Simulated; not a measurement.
**CaMn₂As₂: density, localisation and related maps**

```
CELL_PARAMETERS angstrom
4.03840 0.00000 0.00000
-2.01920 3.49736 0.00000
0.00000 0.00000 7.07607
ATOMIC_POSITIONS crystal
As 0.33333 0.66667 0.27067
As 0.66667 0.33333 0.72933
Mn 0.66667 0.33333 0.38453
Mn 0.33333 0.66667 0.61547
Ca 0.00000 0.00000 0.00000
```

Space group P-3m1; a structure from a database of computed crystals, not necessarily the ambient phase; the SCF solution may not be the lowest one; the program warned that another magnetic order may lie lower; spin-polarised.

Level of theory: Kohn-Sham DFT of a periodic cell, revPBE, built-in PAW.

Core electrons are frozen (PAW), and the valence fields are smoothed inside the atomic spheres.

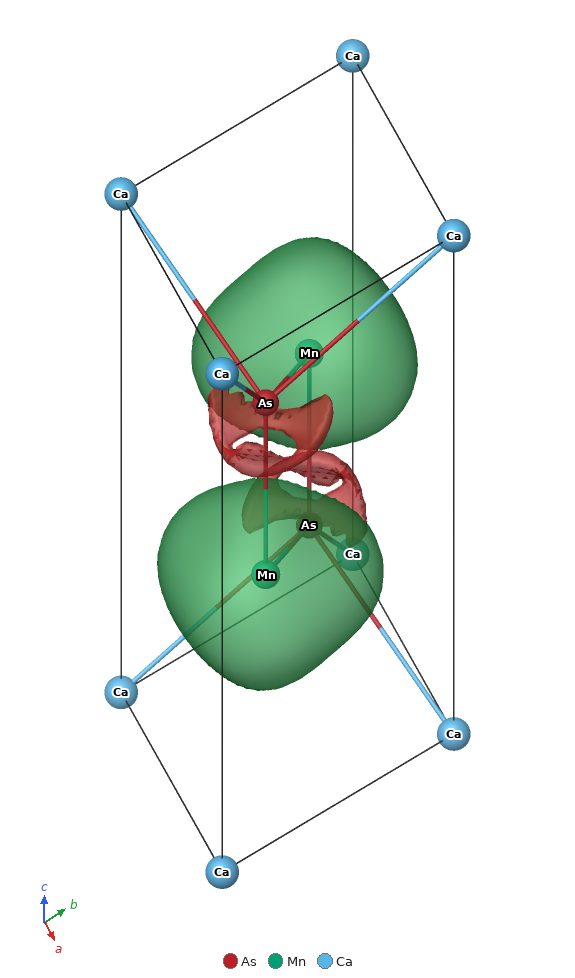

Figure 1. Isosurfaces of the spin density (up minus down) at +0.03 (green) and −0.03 e/Å³ (red), seen at an oblique angle. Sticks mark near contacts.

### Which atoms carry the moments, and with what signs?

The spin density sits on Mn: +2.7 μB (×2) in one cell of 5 atoms, with smaller moments on other sites: As (up to −0.10 μB): parallel moments (a ferromagnetic arrangement) in this solution. The cell of the calculation (5 atoms) carries 5.6 μB of net spin moment.

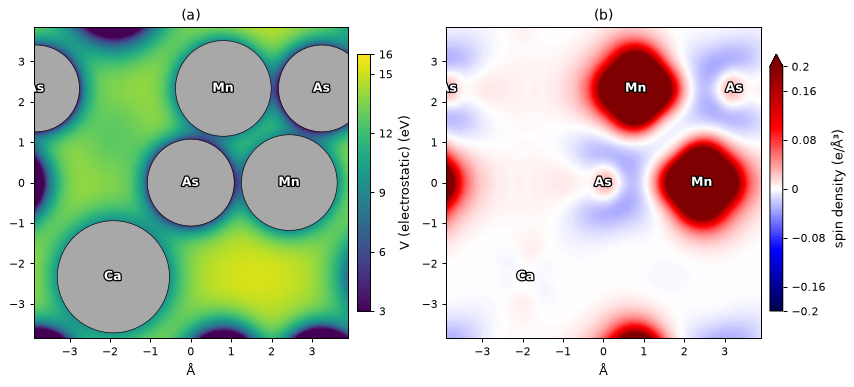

Figure 2. (a) electrostatic potential (local pseudopotential plus Hartree) felt by an electron; (b) magnetisation density (up minus down) on the (110) plane of the conventional cell. Grey discs cover the atomic cores in the potential map.

### What do the fields say about this system?

The section cuts through As, Mn and Ca sites.

Outside the cores the potential energy rises away from the atoms and is highest about 2.5 Å from the nearest atoms; its zero is arbitrary.

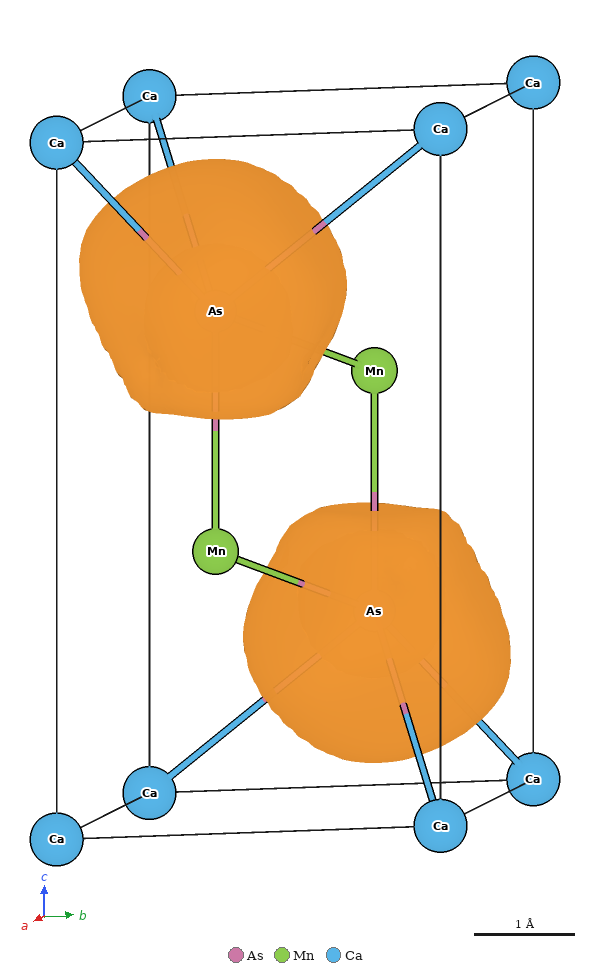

Figure 3. Isosurface of the ELF at 0.6 (orange), seen slightly off an axis. Only the valence region is drawn (cores and ρ < 0.01 e/Å³ removed). Sticks mark near contacts.

### Where are the electrons localised?

The surface consists of two regions wrapped around As (the valence shell of each), counted in one cell of 5 atoms. Regions shared between cells count once. Along the contacts the grid gives the following. Mn–As (2.44 Å): the ELF is about 0.40 at the midpoint. Ca–As (3.02 Å): the ELF peaks at about 0.70 in the valence shell of As, 1.1 Å from its nucleus, and is about 0.30 at the midpoint.

The revPBE cell relaxation behind this (5 atoms in its input) took 27 s on 2 threads of Intel Xeon 6975P-C (Granite Rapids), with a peak memory of 0.63 GiB. The command was `dft run input.yaml --threads 2 --pin off --max-ram 5632MiB --backend cpu --events-out ev --progress --plain --runs-dir out`. The host was shared with other jobs. The program was a development build.
